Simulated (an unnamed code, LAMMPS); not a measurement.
## Glassy 85GeO2-15Li2O (mol %) (78 atoms): a reference run and its variants

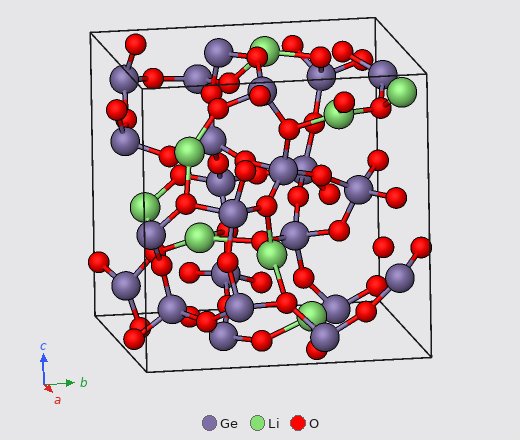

The cell (germanium purple, lithium green, oxygen red). Bonds to atoms that aren't drawn are left out. Some periodic images of atoms are drawn too.

Density of this cell: 3.54 g/cm³. The cell holds 78 atoms: 22 Ge, 8 Li and 48 O. Its edges and angles: a = 10.430 Å, b = 10.430 Å, c = 10.430 Å, α = 90.0°, β = 90.0°, γ = 90.0°. 78 atoms (22 Ge, 8 Li, 48 O) placed at random at 3.6 g/cm³, melted at 4000 K for 10 ps at fixed volume with the Morse and Coulomb pair potential with partial charges (Pedone, Malavasi, Menziani, Cormack and Segre, J. Phys. Chem. B 110, 11780 (2006)). Quenched from 4000 K to 300 K at 300 K/ps and fixed volume, held 10 ps at zero pressure.

Geometry: as built.

Reference run: Kohn-Sham DFT, PBE, PAW (set soft_2), plane waves (unnamed code), cutoff 420 eV, Γ point, fixed occupations.

```
r.m.s. force component                           : 1.143 eV/Å
pressure                                         : 6.578 GPa
gap (highest filled to lowest empty level) : 0.2469 eV
SCF cycles                                       : 10
time                                             : 3.4 min on 4 threads of Arm Neoverse V2, shared host
```

**Question.** The same geometry is run again with each of these changes. How far do the results move, and how long does each run take?
- k-mesh 2×2×2
- own harder PAW set (930 eV)
- accuracy high
- charge +1 (smearing 0.025 eV, spin polarised)
- repeat of the reference

Differences are against the plane-wave reference (Kohn-Sham DFT, PBE, PAW (set soft_2), plane waves), whose r.m.s. force component is 1.14 eV/Å. Energies are set beside the reference only for runs with its functional, potentials and electron count. Times are for 4 threads of Arm Neoverse V2, shared host. The reference's time includes Bader charges, ELF and grids, which some other runs skip.

| run | Δ force, r.m.s. (meV/Å) | share of r.m.s. force (%) | Δ energy (meV/atom) | Δ pressure (GPa) | Δ gap (eV) | cycles | time | host memory (GiB) |
| --- | --- | --- | --- | --- | --- | --- | --- | --- |
| reference | - | - | - | - | - | 10 | 3.4 min | 1.5 |
| k-mesh 2×2×2 | 10.5 | 0.917 | -2.37 | 0.0318 | 0.0227 | 10 | 2.8 min | 5.5 |
| own harder PAW set (930 eV) | 11.7 | 1.02 | - | -0.267 | 0.0052 | 17 | 74 s | 4.5 |
| accuracy high | 0.013 | 0.0011 | 0 | 0 | -1.0e-4 | 13 | 23 s | 1.6 |
| charge +1 (smearing 0.025 eV, spin polarised) | 360 | 31.5 | - | - | - | 32 | 66 s | 2.4 |
| repeat of the reference | 0 | 0 | 0 | 0 | 0 | 10 | 19 s | 1.5 |

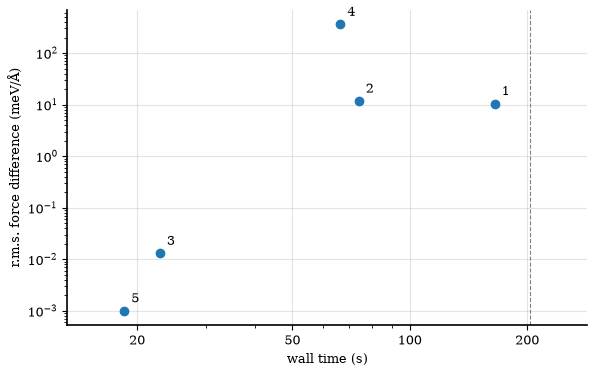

Force difference from the reference against wall time; the dashed line marks the reference's time. Points: 1 k-mesh 2×2×2; 2 own harder PAW set (930 eV); 3 accuracy high; 4 charge +1 (smearing 0.025 eV, spin polarised); 5 repeat of the reference.

The change to own harder PAW set (930 eV) moves the forces by 12 meV/Å r.m.s. (1.0 %). Among numerical settings the force difference runs from 0.013 meV/Å (accuracy high) to 10 meV/Å (k-mesh 2×2×2). 

[Logs are printed without paths, hosts, clocks, repeated set-up lines and the standing remarks that a program may print on its own settings, such as how far it seeks lower states.]

[Hosts, paths, dates, database ids (printed as entryN), source tags and the programs' standing remarks are cut or masked in the printed files.]
